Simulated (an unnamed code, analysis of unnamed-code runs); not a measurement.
# N_O in Al2O3 (R-3c), charge +1, part 2 of 2

How does the lattice of Al2O3 (R-3c) respond to N_O at charge +1, and which states lie at the filling edge? The model is a cell of 80 host atoms with 1 O taken out and 1 N put in.

unnamed code; plane-wave PAW DFT, PBE; relaxation and single points of a defect supercell at fixed charge in a uniform background.

So far: Set-up; Relaxation, PBE.

**2. Relaxation, PBE (continued)**

Level of this step: plane-wave PAW DFT, PBE; relaxation of all atoms of a defect supercell at fixed charge in a uniform background; PAW set soft_1 (unnamed code).

Step by step:

```csv
step,energy less that of the first step (eV),largest force component (eV/Å)
1,0.0000,1.8977
2,-1.3764,1.4426
3,-2.1605,0.3156
4,-2.2024,0.1746
5,-2.2115,0.0379
6,-2.2121,0.0139
7,-2.2121,0.0017
```

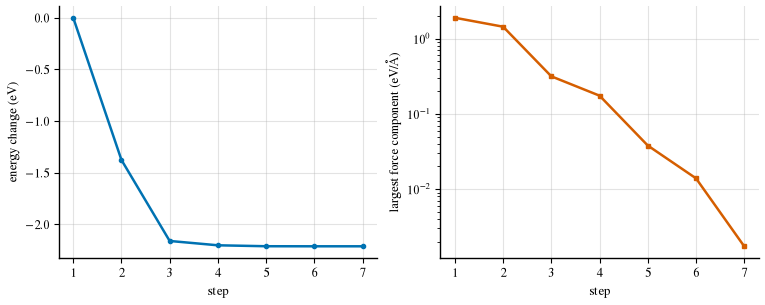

Energy and largest force along the relaxation.

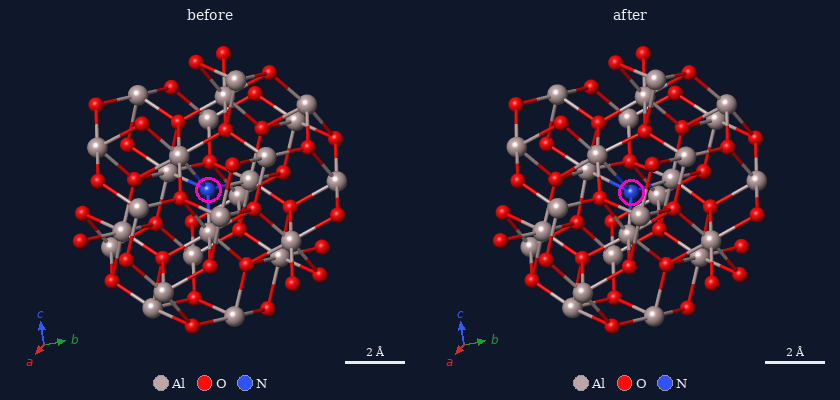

Before and after: the atoms that start within 5 Å of the centre. N49, which moves most, is ringed if it is among them.

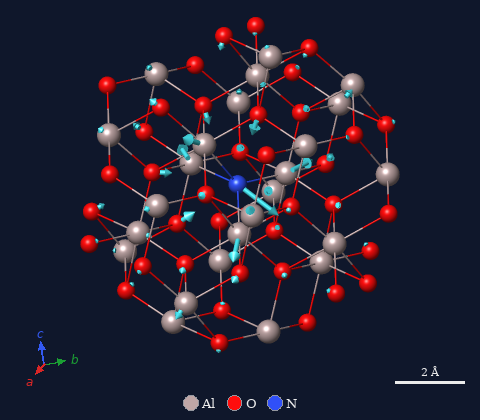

Displacements in the relaxation from the typed sites near the centre, exaggerated, the mean shift taken out; the longest in the cell stands for 0.17 Å.

The atoms that moved most (Å, from the sites as typed, ahead of the random displacement, the mean shift of all atoms taken out):

```csv
atom,dx,dy,dz,length
N49,-0.082,0.143,0.000,0.166
Al41,0.067,0.081,0.075,0.130
Al2,-0.104,-0.018,-0.075,0.129
Al53,-0.005,-0.070,-0.071,0.100
Al54,0.063,-0.031,0.071,0.100
O45,-0.048,-0.005,0.044,0.066
O57,0.029,0.039,-0.044,0.066
O80,-0.042,0.020,0.007,0.047
```

The largest force component ends at 0.0017 eV/Å, within the tolerance of 0.01 eV/Å. The energy fell by 2.21 eV, counted from the randomly displaced start.

Neighbours of N49 at the end:

```csv
atom,distance (Å)
Al41,1.925
Al2,1.925
Al53,2.206
Al54,2.206
O80,2.647
O16,2.648
O47,2.663
O65,2.663
O18,2.712
O58,2.712
```

**3. Single point**

This run also reports how far each state near the gap is spread, and the spin density at the nuclei.

Input file qp1_M2.point/input.yaml:

```yaml
crystal:
  checkpoint: "../qp1_M2.relax_smeared.run"
  host: checkpoint
total_charge: 1
basis:
  ecutwfc: 420
  xc_grid: 2
hamiltonian:
  xc: pbe
  pseudopotentials: { kind: paw, paw: { folder: soft_1 } }
kpoints:
  mp_grid: { grid: [1, 1, 1] }
magnetization:
  spin_polarized: true
  initial_magnetization: 2
  spin_locking: { lock_magnetization: hard }
scf:
  occupations: { method: fermi_dirac, width: 0.01 }
  max_iter: 100
output:
  forces: true
  eigenvalues: true
  charged_corrections:
    epsilon: [3.29, 3.29, 3.26]
    static_epsilon: [9.66, 9.66, 11.75]
    defect_position: [0.625, 0.278075, 0.471925]
  eigenstates: { localisation: true }
  populations: true
  efg: {}
  band_densities: [{ bands: [v1, v1] }, { bands: [c1, c1] }]
  write_density: true
  write_potential: true
  volumetric_format: npy
  elf: true
checkpoint:
  read: "../qp1_M2.relax_smeared.run"
  write: "../qp1_M2.point.run"
  compress: false
  write_wavefunctions: false
  write_every: 100000
```

On the command line:

```console
$ dft run input.yaml --threads 4 --pin off --max-ram 11304MiB --backend cpu --events-out ev --progress --plain --runs-dir out
```

Numbers of over 12 decimals in the logs are rounded to 6 here.

What it wrote:

```text
[...]
crystal.checkpoint: the structure is that of <dir>, a `relax` run, at its step 7: its result, under pbe at a charge of 1 e; 80 atoms read, 0 with a starting moment; crystal.structure_sha256 for this input is
[...]
Crystal: 80 atoms, lattice volume = 700.532 Å³
Basis set: ecut = 420 eV, 13721 PW (Γ), exchange–correlation on 144×144×144 points (8 copies of the dense FFT grid, shifted against one another)
Bands: 272, of which v1, the nominal top of the filled ones, is band 191 counted from 1 (190 counted from 0)
Symmetry: 1 space group operations
[...]
k-points: 1
[...]
Stability of the state it starts from, as read at its close in the collinear treatment: not read negative (Ritz values of 1 − χ₀K, real part plus size of imaginary part, from 0.87 to 1.3, by its mixing steps under no symmetry); [...]
Starting moments: Σ|m| = 2 μB on 80 of 80 sites; this step starts from the density that it was given
[...]
SCF iter   1: F=—  HF=-44378.283622 eV  |F-HF|=—  |Δ(HF+E_count)|=         —  Δρ=4.66e-7 (↑3.63e-7 ↓4.66e-7)  dr2=1.74e-9  dr2_m=6.50e-10  M=2.000 μB ∫|m|=2.114 μB  β_m=0.30  ethr=1.45e-12  ⟨swp⟩=3.5  Hψ=1288  notcnv=0
[...]
SCF iter   2: F=-44378.283622 eV  HF=-44378.283622 eV  |F-HF|=1.89e-10  |Δ(HF+E_count)|=  1.60e-10  Δρ=3.15e-7 (↑2.57e-7 ↓3.15e-7)  dr2=6.00e-10  dr2_m=3.63e-10  M=2.000 μB ∫|m|=2.114 μB  ethr=1.00e-12  ⟨swp⟩=6.0  Hψ=2001  notcnv=0
SCF 1 converged in 2 iterations: F = -44378.283622 eV  dr2 = 6.00e-10
[...]
SCF converged after 2 iterations
[...]
Magnetization: 2.0000 μB (192.0000 up, 190.0000 down)
Absolute magnetization: 2.1152 μB (∫|ρ↑−ρ↓|, with the PAW one-centre terms)
[...]
Per-site moments (μB) at R_I (Å): [(-6.327909585643477e-5, 0.765668), (-0.00124213, 0.765370), (-4.5312333463741865e-5, 0.771850), [... 77 left out ...]
Free energy (F): -44378.283622 eV
[...]
Internal energy: -44378.283622 eV  (E = F + TS)
E sigma→0 (E₀):  -44378.283622 eV
Fermi energy:    7.769583 (↑ 10.306778, ↓ 7.769578) eV
[...]
--- Forces (eV/Å), atoms counted from 1 ---
  atom   1  Al    -0.00000105     0.00090689    -0.00032523
  atom   2  Al    -0.00059686     0.00109445    -0.00036971
  [... 13 atoms left out ...]
  atom  16  O     -0.00077509    -0.00044666    -0.00024262
  [... 1 atom left out ...]
  atom  18  O     -0.00017020     0.00023614    -0.00059311
  [... 22 atoms left out ...]
  atom  41  Al     0.00023186     0.00104691     0.00031959
  [... 3 atoms left out ...]
  atom  45  O      0.00044332    -0.00063245    -0.00104190
  [... 3 atoms left out ...]
  atom  49  N     -0.00074063    -0.00173049     0.00023258
  [... 3 atoms left out ...]
  atom  53  Al     0.00028107     0.00146785    -0.00000029
  atom  54  Al     0.00041991    -0.00092998     0.00015374
  [... 3 atoms left out ...]
  atom  58  O     -0.00015771     0.00007391     0.00033950
  [... 21 atoms left out ...]
  atom  80  O      0.00094231    -0.00034751     0.00027246
  max |Σ_I F_I| component: 1.53e-5 eV/Å
--- PAW observables at the nuclei: V_zz in 10²¹ V/m², potentials from the cell's mean, atoms counted from 1 ---
  [... 2 lines on atoms farther from the defect left out ...]
  atom   2  Al V_zz =    -1.229478   η = 0.5558   by run symmetry: allowed
            electrostatic potential = -1231.241998 V   contact ρ = 10123.520066 e/Å³   contact ρ_s (e/Å³): all electrons -0.199587, valence -0.202776
  [... 26 lines on atoms farther from the defect left out ...]
  atom  16  O  V_zz =    -4.399679   η = 0.3964   by run symmetry: allowed
[...]
atom  18  O  V_zz =    -4.106011   η = 0.3132   by run symmetry: allowed
[...]
atom  41  Al V_zz =    -1.233334   η = 0.5553   by run symmetry: allowed
[...]
atom  45  O  V_zz =    -3.731039   η = 0.6207   by run symmetry: allowed
[...]
atom  49  N  V_zz =   -10.148787   η = 0.1421   by run symmetry: allowed
[...]
atom  53  Al V_zz =    +1.386071   η = 0.2953   by run symmetry: allowed
[...]
atom  54  Al V_zz =    +1.387857   η = 0.2953   by run symmetry: allowed
[...]
atom  58  O  V_zz =    -4.107057   η = 0.3136   by run symmetry: allowed
[...]
atom  80  O  V_zz =    -4.400661   η = 0.3971   by run symmetry: allowed
[...]
F Makov-Payne    = n/a  (the rows are of the electrons' constant alone; dft place-levels tells what screens the charge)
[...]
--- Band table (eV) ---
[...]
--- Löwdin populations: 80 sites ---
  site symbol       q [e]    m [muB]
     0     Al      1.7118    -0.0010
     1     Al      1.7626    -0.0187
  [... 13 atoms left out ...]
    15      O      6.7542     0.0720
  [... 1 atom left out ...]
    17      O      6.7819     0.0122
  [... 22 atoms left out ...]
    40     Al      1.7626    -0.0188
  [... 3 atoms left out ...]
    44      O      6.7656     0.0558
  [... 3 atoms left out ...]
    48      N      5.4646     1.3568
  [... 3 atoms left out ...]
    52     Al      1.7232     0.0013
    53     Al      1.7231     0.0013
  [... 3 atoms left out ...]
    57      O      6.7819     0.0122
  [... 21 atoms left out ...]
    79      O      6.7541     0.0722
  spilling = 0.007460 (of n_electrons = 382.000000)
--- Band densities, each state counted as filled ---
  window                                       electrons  max residual (eV)  cut levels
  bands: [v1, v1]                    1.000000 + 1.000000             1.1e-5           0
  bands: [c1, c1]                    1.000000 + 1.000000             1.2e-5           0
```

It took 19 s on 4 threads of Arm Neoverse V1, shared host; peak memory 1.3 GiB.

States next to the filling edge at the first k-point, on the run's own zero (eigenstates.tsv). The participation number counts the atoms that a state is spread over, of 80; bands count from 0.

```csv
spin,band,energy (eV),occupation,participation,largest share on,share
down,184,7.109,1.00,24.1,O36,0.11
down,185,7.124,1.00,33.5,O19,0.06
down,186,7.195,1.00,33.2,O35,0.07
down,187,7.234,1.00,41.6,O10,0.04
down,188,7.280,1.00,46.3,O39,0.04
down,189,7.435,1.00,25.7,N49,0.14
down,190,8.104,0.00,3.9,N49,0.49
down,191,8.782,0.00,2.3,N49,0.65
down,192,13.271,0.00,79.6,O55,0.01
down,193,15.732,0.00,64.6,O55,0.02
down,194,15.763,0.00,62.7,O16,0.02
up,186,7.112,1.00,31.0,O19,0.08
up,187,7.114,1.00,32.2,N49,0.08
up,188,7.155,1.00,26.0,N49,0.11
up,189,7.283,1.00,49.7,N49,0.03
up,190,7.318,1.00,47.8,N49,0.05
up,191,7.367,1.00,44.4,N49,0.06
up,192,13.246,0.00,79.7,O16,0.01
up,193,15.706,0.00,64.5,Al53,0.02
up,194,15.742,0.00,62.9,O16,0.03
up,195,16.286,0.00,77.4,Al71,0.02
up,196,16.411,0.00,53.8,Al12,0.04
```

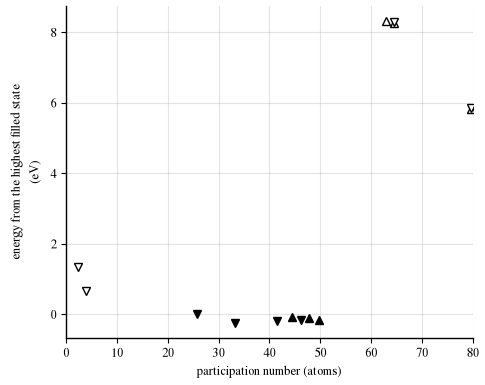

States next to the filling edge at the first k-point: energy against spread. Filled marks are occupied, open marks empty; triangles up and down are the spins.

Under PBE at the zone centre alone, the highest filled state is spin down, spread over 26 of 80 atoms, and the lowest empty one, 0.67 eV above it, is spin down, spread over 4 of 80 atoms.

Valence electrons by atom (Löwdin), nearest atoms first, with the excess over far atoms of the same element, which can also hold differences between inequivalent host sites (the log counts sites from 0):

```csv
atom,distance from the centre (Å),electrons,excess
N49,0.16,5.465,-
Al41,2.00,1.763,0.047
Al2,2.00,1.763,0.047
Al53,2.08,1.723,0.007
Al54,2.08,1.723,0.007
O80,2.50,6.754,-0.030
O16,2.51,6.754,-0.029
O58,2.67,6.782,-0.002
```

The largest moments in the atoms' spheres: N49 0.99, O47 0.06, O65 0.06, O80 0.06, O16 0.06, O26 0.05 μB.

Contact couplings A = (2/3) μ0 ge μB gN μN ρs / (2S h), for each element's most abundant magnetic isotope:

```csv
atom,isotope,distance from the centre (Å),contact spin density (e/Å³),A (MHz)
Al41,27Al,2.00,-0.200,-17.2
Al2,27Al,2.00,-0.200,-17.2
N49,14N,0.16,0.505,12.1
Al53,27Al,2.08,-0.0818,-7.1
Al54,27Al,2.08,-0.0817,-7.1
O45,17O,2.69,0.0814,-3.7
O57,17O,2.69,0.0811,-3.6
O47,17O,2.76,0.0761,-3.4
O65,17O,2.76,0.0759,-3.4
O80,17O,2.50,0.0648,-2.9
```

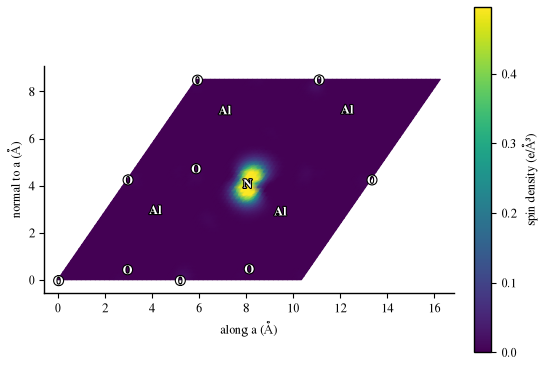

Spin density in the ac plane at fractional y = 0.278, through the centre, with atoms of Al and O and N within 0.45 Å of it.

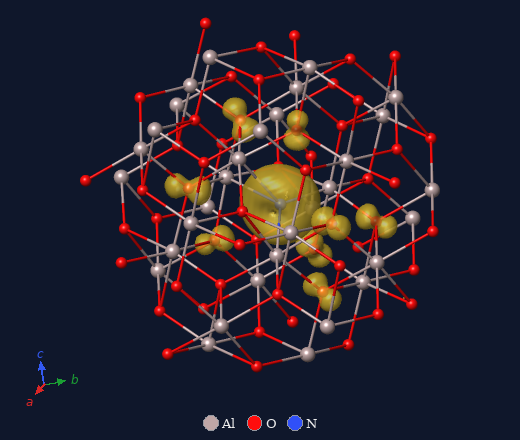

Surface of spin density = 0.044 e/Å³, which holds about 70 % of the integral of its size. Atoms within 5.5 Å of the centre are drawn.

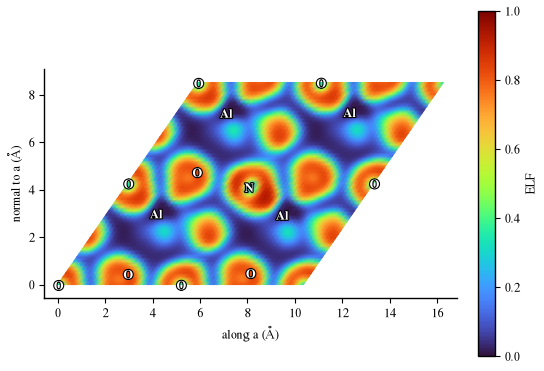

ELF in the ac plane at fractional y = 0.278, through the centre, with atoms of Al and O and N within 0.45 Å of it. It is the smooth field of the valence electrons, not physical close to the nuclei.

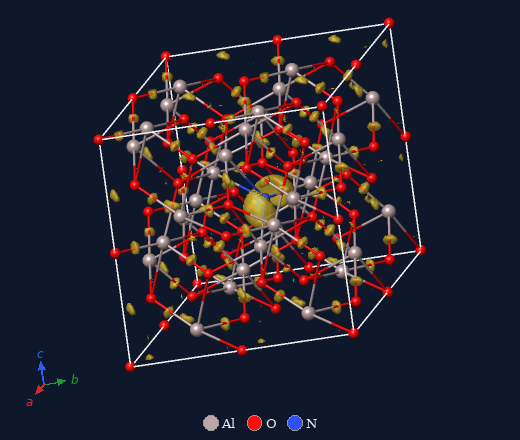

Surface of ELF = 0.85. Bonds to atoms that aren't drawn are left out.

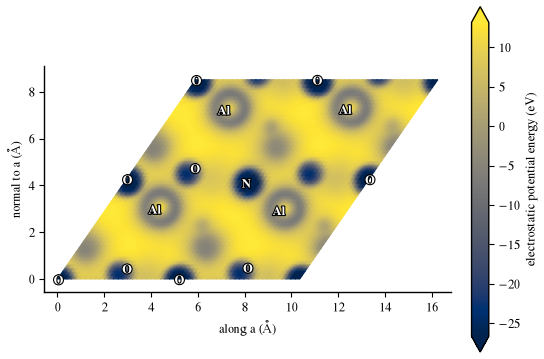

Electrostatic potential energy in the ac plane at fractional y = 0.278, through the centre, with atoms of Al and O and N within 0.45 Å of it. With pseudopotentials it is smooth inside the atoms' cores, unlike the true potential.

From the caveats of place-levels on the PBE run of this state at the zone centre alone, each cut to its opening words:

- charge +1 (2 μB): it parts from the run at its places by a charge that spreads by about 1.5 Å along one vector (1.4 Å or more is wide), by its potential at epsilon [3.29, 3.29, [...]
- charge +1 (2 μB): its only k-point is the zone centre, where a defect's energies can be off by tenths of an eV or more
- charge +1 (2 μB): its displacements don't fall off away from the defect: farther atoms stand 0.011 Å off the host's places

**4. Summary of results**

```
charge                                                                 : +1
total moment                                                           : 2.00 μB, locked in the input
energy gained in the first finished relaxation of this state as set up : 2.21 eV, from the randomly displaced start
largest displacement from the ideal sites                              : 0.17 Å
neighbours of N49                                                      : Al 1.93, Al 1.93, Al 2.21, Al 2.21, O 2.65, O 2.65, O 2.66, O 2.66 Å
correction by place-levels, image charge and alignment (PBE)           : 0.19 eV
move of N49 off its site                                               : 0.16 Å
highest filled state at the first k-point                              : spin down, spread over 26 of 80 atoms
lowest empty state at the first k-point                                : 0.67 eV above it, spin down, spread over 4 of 80 atoms
largest moment in an atom's sphere                                     : 0.99 μB on N49
largest contact hyperfine coupling                                     : -17.2 MHz (27Al, Al41)
```

At charge +1 the cell relaxes by 2.21 eV from its start (a figure that depends in part on that start) in its first finished relaxation; after the last one (PBE) atoms stand up to 0.17 Å from the ideal sites; at the first k-point the highest filled state is spread over 26 of 80 atoms and the lowest empty one lies 0.67 eV above it. place-levels (PBE) holds charge +1 at 2 μB (lowest) and 0 μB (0.01 eV over the lowest), and puts (+1/0) at 0.40 eV above the valence top, with a gap of 5.85 eV. The energy fell by 2.212 eV from the randomly displaced start; against the sites as typed, N49 ends farthest off, by 0.17 Å, once the mean shift is taken out. Against a neutral run at the same places, place-levels reads the difference in charge as wide (1.46 Å where it is widest against the cell, wide from 1.37 Å); the carrier so read can be that of either run. What this leaves open: sampling at the zone centre alone can move energies of charged and open-shell states by tenths of an eV or more in cells of this size; PBE makes the gap too small and tends to spread out bound carriers.

[Logs are printed without paths, hosts, clocks, repeated set-up lines and the standing remarks that a program may print on its own settings, such as how far it seeks lower states.]

[Hosts, paths, dates, database ids (printed as entryN), source tags and the programs' standing remarks are cut or masked in the printed files.]

[A defect's name tells the site on which it was built; relaxed atoms can leave that site.]

[For some hosts the program warned that the k-mesh of the response run may be too coarse for force constants and the static dielectric constant; such warnings are not shown here.]
